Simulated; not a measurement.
# C2H8AlN: geometry relaxation (part 1 of 2)

System: C2H8AlN.
Method: RKS PBE0-D4/def2-SVP.

The input holds or restrains some coordinates. Forces given for the steps count only the free coordinates. Figures and captions count atoms from 1; the log counts them from 0 in places.

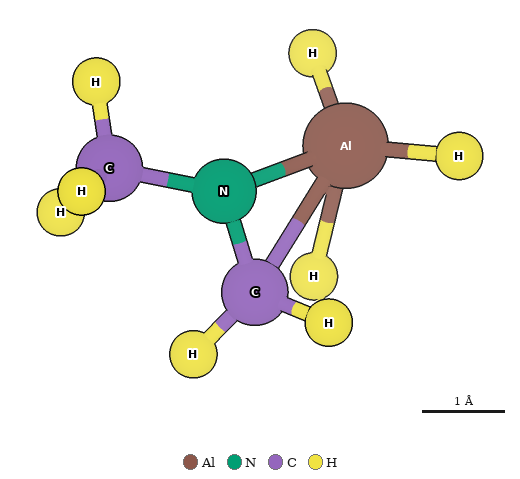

Figure 1. The starting structure (ball-and-stick view, seen at a tilt). Sticks mark near contacts. Bond lengths as drawn: Al–C 2.22 Å, Al–H 1.53 to 1.79 Å, Al–N 1.90 Å, C–H 1.09 to 1.10 Å and C–N 1.35 to 1.45 Å.

### Input
```yaml
crystal:
  periodic: [false, false, false]
  atoms:
    - {symbol: Al, position_ang: [-0.690700, 1.342800, 0.741300]}
    - {symbol: N, position_ang: [0.423600, -0.080100, 0.169400]}
    - {symbol: C, position_ang: [0.622100, -1.493500, 0.403100]}
    - {symbol: C, position_ang: [0.102700, 0.331700, -1.073500]}
    - {symbol: H, position_ang: [-1.290900, 0.985200, -0.909600]}
    - {symbol: H, position_ang: [-1.657400, 0.845800, 1.821500]}
    - {symbol: H, position_ang: [-0.098300, 2.774300, 0.697600]}
    - {symbol: H, position_ang: [1.650000, -1.776300, 0.149000]}
    - {symbol: H, position_ang: [0.455700, -1.703800, 1.457600]}
    - {symbol: H, position_ang: [-0.061300, -2.103900, -0.193100]}
    - {symbol: H, position_ang: [0.547400, 1.277800, -1.391000]}
    - {symbol: H, position_ang: [-0.002900, -0.400100, -1.872400]}
basis:
  gaussian: {orbitals: def2-SVP}
hamiltonian: {xc: pbe0, dispersion: d4}
relax: {f_tol: 0.04, max_steps: 150, escape_saddle: false, constraints: [{distance: [0, 4]}, {distance: [0, 1]}, {distance: [3, 4]}]}
```

Launch command:
```bash
dft run in.yaml --threads 4 --pin off --events-out ev --progress --plain --max-ram 9574MiB
```

### The program's output
```
Functional definition: PBE0
  name "PBE0"
  cite "Adamo & Barone, J. Chem. Phys. 110, 6158 (1999) doi:10.1063/1.478522"
  cite "Perdew, Burke & Ernzerhof, Phys. Rev. Lett. 77, 3865 (1996) doi:10.1103/PhysRevLett.77.3865"
  parent pbe
  parameter a = 0.25
  parameter kappa = 0.804
  parameter beta = 0.06672455060314922
  exchange = (1 - a)*pbe_x(kappa = kappa, mu = beta*pi^2/3) + a*exact_x
  correlation = pbe_c(beta = beta)
1107 factors; integrals over basis functions are off by at most 3.2e-4 eV
mean field evaluation 1: about -10270.9362 eV, gradient 5.0e1 eV
mean field evaluation 2: about -10257.3226 eV, gradient 8.8e1 eV
mean field evaluation 4: about -10277.1085 eV, gradient 4.7e0 eV
mean field evaluation 8: about -10277.1868 eV, gradient 6.0e-2 eV
mean field evaluation 16: about -10277.1868 eV, gradient 3.9e-5 eV
mean field -10277.18684662 eV, -377.6796504860 hartree, gradient 3.9e-5 eV, S^2 0.000000; 0 other end points of the search recorded, 0 dependent functions left out
the calculation of the forces begins
reference -10277.18687755 eV, -377.6796516224 hartree; 20, 20 occupied and 80, 80 virtual orbitals, 1107 factors
relax step   1: F+E_penalty+E_count = -10277.37123658 eV  Δ(F+E_penalty+E_count) = +0.000e0 eV  max|allowed force component| = 1.007e0 eV/Å  Δτ_max = 0.0000 Å  (25 SCF iters, accepted)
  distance Al 0 - H 4 held at 1.792648 Å   reaction = -3.4730e-1 eV/Å
  distance Al 0 - N 1 held at 1.895621 Å   reaction = +6.3762e-2 eV/Å
  distance C 3 - H 4 held at 1.547917 Å   reaction = +8.9533e-1 eV/Å
these checks for a lower state are left out or cut short: starts, cluster_reference, orbital_swaps, neighbouring_geometries, increment
1107 factors; integrals over basis functions are off by at most 3.4e-4 eV
mean field -10277.42545462 eV, -377.6884191682 hartree, gradient 2.7e-5 eV, S^2 0.000000; 0 other end points of the search recorded, 0 dependent functions left out
[... from here on the field's lines of each further geometry are left out, up to the last ...]
relax step   2: F+E_penalty+E_count = -10277.61028777 eV  Δ(F+E_penalty+E_count) = -2.391e-1 eV  max|allowed force component| = 4.902e-1 eV/Å  Δτ_max = 0.1943 Å  (28 SCF iters, accepted)
relax step   3: F+E_penalty+E_count = -10277.67492744 eV  Δ(F+E_penalty+E_count) = -6.464e-2 eV  max|allowed force component| = 5.153e-1 eV/Å  Δτ_max = 0.1949 Å  (27 SCF iters, accepted)
relax step   4: F+E_penalty+E_count = -10277.69315234 eV  Δ(F+E_penalty+E_count) = -1.822e-2 eV  max|allowed force component| = 5.304e-1 eV/Å  Δτ_max = 0.2000 Å  (27 SCF iters, accepted)
relax step   5: F+E_penalty+E_count = -10277.71858431 eV  Δ(F+E_penalty+E_count) = -2.543e-2 eV  max|allowed force component| = 1.421e-1 eV/Å  Δτ_max = 0.0568 Å  (26 SCF iters, accepted)
relax step   6: F+E_penalty+E_count = -10277.72366142 eV  Δ(F+E_penalty+E_count) = -5.077e-3 eV  max|allowed force component| = 8.522e-2 eV/Å  Δτ_max = 0.0423 Å  (25 SCF iters, accepted)
relax step   7: F+E_penalty+E_count = -10277.72772316 eV  Δ(F+E_penalty+E_count) = -4.062e-3 eV  max|allowed force component| = 1.101e-1 eV/Å  Δτ_max = 0.0824 Å  (25 SCF iters, accepted)
relax step   8: F+E_penalty+E_count = -10277.73051002 eV  Δ(F+E_penalty+E_count) = -2.787e-3 eV  max|allowed force component| = 2.100e-1 eV/Å  Δτ_max = 0.1067 Å  (25 SCF iters, accepted)
relax step   9: F+E_penalty+E_count = -10277.72245091 eV  Δ(F+E_penalty+E_count) = +8.059e-3 eV  max|allowed force component| = 2.242e-1 eV/Å  Δτ_max = 0.1024 Å  (28 SCF iters, rejected (line search))
relax step  10: F+E_penalty+E_count = -10277.73550994 eV  Δ(F+E_penalty+E_count) = -5.000e-3 eV  max|allowed force component| = 9.091e-2 eV/Å  Δτ_max = 0.0512 Å  (25 SCF iters, accepted)
relax step  11: F+E_penalty+E_count = -10277.73530687 eV  Δ(F+E_penalty+E_count) = +2.031e-4 eV  max|allowed force component| = 7.343e-2 eV/Å  Δτ_max = 0.0441 Å  (25 SCF iters, rejected (line search))
relax step  12: F+E_penalty+E_count = -10277.73618715 eV  Δ(F+E_penalty+E_count) = -6.772e-4 eV  max|allowed force component| = 1.678e-2 eV/Å  Δτ_max = 0.0216 Å  (26 SCF iters, accepted)
the calculation of the forces begins
reference -10277.54845738 eV, -377.6929394361 hartree; 20, 20 occupied and 80, 80 virtual orbitals, 1107 factors
relax step  13: F+E_penalty+E_count = -10277.73660535 eV  Δ(F+E_penalty+E_count) = -4.182e-4 eV  max|allowed force component| = 2.565e-2 eV/Å  Δτ_max = 0.0445 Å  (25 SCF iters, accepted)
  distance Al 0 - H 4 held at 1.792648 Å   reaction = -2.8244e-1 eV/Å
  distance Al 0 - N 1 held at 1.895621 Å   reaction = -9.2197e-2 eV/Å
  distance C 3 - H 4 held at 1.547917 Å   reaction = +1.2834e0 eV/Å
1107 factors; integrals over basis functions are off by at most 3.9e-4 eV
mean field evaluation 96: about -10277.5484 eV, gradient 2.7e-3 eV
```

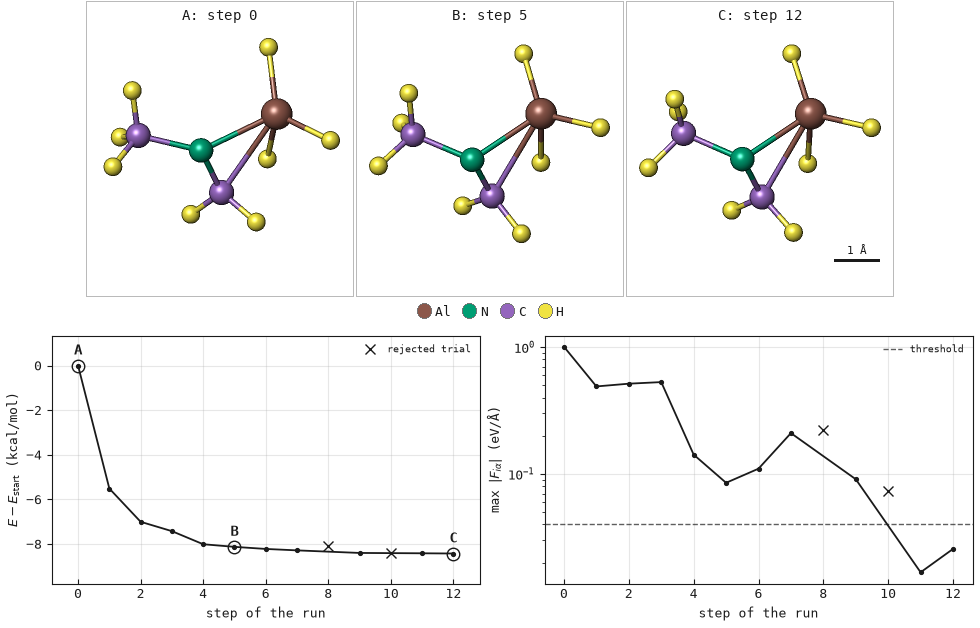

Figure 2. Frames of the restrained relaxation (ball-and-stick view, seen at a tilt) above the curves, on which the letters mark them (the first geometry is step 0 here and step 1 in the log).

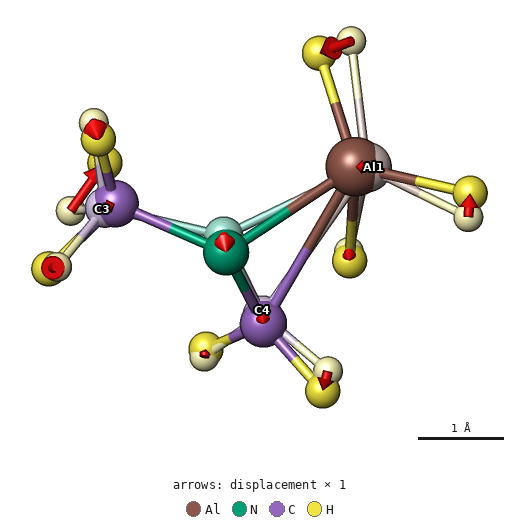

Figure 3. Start (faint) and end (solid) with the displacements as red arrows, at true length (ball-and-stick view, seen at a tilt). The two geometries are laid on each other by the best rigid fit. After 12 geometry steps the energy has fallen by 8.43 kcal/mol. The largest force component goes from 1 to 0.026 eV/Å. The line search rejected the trial steps at points 8, 10 (counted from 0) and went back. H10 moves most after the best rigid fit: 0.70 Å. By element the largest moves are H 0.70 Å, N 0.30 Å, C 0.14 Å, Al 0.13 Å. Among the contacts that change: Al1–H6 1.532 → 1.586 Å, Al1–H7 1.550 → 1.584 Å, N2–C4 1.348 → 1.369 Å, C3–H10 1.093 → 1.110 Å. Among the angles that change: Al1–N2–C3 140.0° → 118.7°, Al1–C4–H12 150.5° → 134.4°, Al1–C4–H11 89.3° → 103.4°. (Atoms are counted from 1 in the order of the input.)

```
mean field -10277.54842597 eV, -377.6929382817 hartree, gradient 8.2e-5 eV, S^2 0.000000; 1 other end points of the search recorded, 0 dependent functions left out
the calculation of the forces begins
reference -10277.54845738 eV, -377.6929394361 hartree; 20, 20 occupied and 80, 80 virtual orbitals, 1107 factors
Total energy: -10277.73663676 eV, -377.6998549008 hartree
Atom 0 at    -0.636639     1.220373     0.755095 Å, force     0.020698     0.081924     0.306965 eV/Å
Atom 1 at     0.702102     0.033083     0.129398 Å, force     0.054033    -0.070558    -0.035823 eV/Å
Atom 2 at     0.597087    -1.376530     0.466111 Å, force     0.000327     0.015595     0.007800 eV/Å
Atom 3 at     0.224093     0.379032    -1.106009 Å, force    -1.153090     0.546291     0.134266 eV/Å
Atom 4 at    -1.171616     1.028764    -0.945103 Å, force     1.069669    -0.579410    -0.390612 eV/Å
Atom 5 at    -1.799761     0.419599     1.476849 Å, force    -0.001572     0.005311    -0.005636 eV/Å
Atom 6 at    -0.253292     2.747526     0.929097 Å, force     0.001053    -0.007711    -0.002420 eV/Å
Atom 7 at     1.295733    -1.976067    -0.143679 Å, force    -0.011128     0.005503     0.009551 eV/Å
Atom 8 at     0.873686    -1.524393     1.520449 Å, force    -0.004595     0.005028    -0.025652 eV/Å
Atom 9 at    -0.419541    -1.799085     0.328154 Å, force     0.015982     0.003062     0.003968 eV/Å
Atom 10 at     0.675368     1.254215    -1.596070 Å, force     0.008412    -0.011852     0.001024 eV/Å
Atom 11 at    -0.087221    -0.406617    -1.814393 Å, force     0.000210     0.006816    -0.003430 eV/Å
Dipole moment:     0.073681    -0.288050    -0.321589 e Å
```

### Trajectory as extended XYZ (Å, eV, eV/Å), 13 frames, from step=1 to step=13
```
12
Properties=species:S:1:pos:R:3:forces:R:3 step=1 energy=-10277.37124
Al   -0.6907    1.3428    0.7413    0.4263  -0.5835   0.0911
N     0.4236   -0.0801    0.1694    0.9697  -0.0849   0.0662
C     0.6221   -1.4935    0.4031   -0.1997   0.9151   0.0907
C     0.1027    0.3317   -1.0735   -0.7792   0.7039   0.7610
H    -1.2909    0.9852   -0.9096    0.5079  -0.3503  -0.6110
H    -1.6574    0.8458    1.8215   -0.7710  -0.3065   0.3746
H    -0.0983    2.7743    0.6976    0.2412   0.5097  -0.1085
H     1.6500   -1.7763    0.1490    0.2297  -0.1859  -0.0060
H     0.4557   -1.7038    1.4576   -0.0310  -0.2413   0.3437
H    -0.0613   -2.1039   -0.1931   -0.2899  -0.3652  -0.1812
H     0.5474    1.2778   -1.3910    0.1337   0.2334  -0.4030
H    -0.0029   -0.4001   -1.8724   -0.4377  -0.2445  -0.4177
12
Properties=species:S:1:pos:R:3:forces:R:3 step=2 energy=-10277.61029
Al   -0.6498    1.2965    0.7690    0.0319  -0.1334   0.4697
N     0.5430   -0.0482    0.1668    0.3673  -0.0738  -0.0326
C     0.6529   -1.4699    0.4182   -0.1617   0.3207   0.0351
C     0.1157    0.3518   -1.0591   -1.0845   0.5767  -0.3698
H    -1.2588    1.0453   -0.8983    0.8765  -0.6073  -0.3480
H    -1.8001    0.7547    1.7262    0.0027  -0.0433  -0.1524
H    -0.0793    2.7701    0.7118    0.0249   0.0729   0.0790
H     1.6616   -1.8347    0.1536   -0.0359  -0.0130   0.0168
H     0.4909   -1.6787    1.4817    0.0010  -0.0761   0.1150
H    -0.0809   -2.0607   -0.1598   -0.0628  -0.0817  -0.0015
H     0.5824    1.2646   -1.4727   -0.0450  -0.1660  -0.1283
H    -0.1776   -0.3910   -1.8376    0.0856   0.2241   0.3170
12
Properties=species:S:1:pos:R:3:forces:R:3 step=3 energy=-10277.67493
Al   -0.6081    1.2744    0.7792   -0.1053   0.0177   0.5079
N     0.6303   -0.0076    0.1343   -0.0094  -0.0822  -0.0715
C     0.6522   -1.4268    0.4348   -0.0327  -0.0631  -0.0455
C     0.1257    0.3639   -1.0820   -1.1258   0.4939  -0.3474
H    -1.2541    1.0344   -0.8757    1.1441  -0.5216  -0.4286
H    -1.8507    0.6319    1.5836    0.3020   0.0931  -0.1831
H    -0.0615    2.7736    0.8514   -0.1049  -0.1553   0.0346
H     1.6241   -1.8730    0.1345   -0.1927   0.0738   0.0630
H     0.5309   -1.6010    1.5158    0.0308   0.0249  -0.0655
H    -0.1483   -2.0002   -0.0859    0.0984   0.1145   0.1079
H     0.5991    1.2335   -1.5842   -0.1942  -0.2143   0.1062
H    -0.2397   -0.4032   -1.8060    0.1897   0.2186   0.3221
```

Cost: a run of the PBE0-D4/def2-SVP calculation behind this (12 atoms in its input) needed 16 s on 4 threads of Arm Neoverse V2. The host was shared, and the program was a development build.
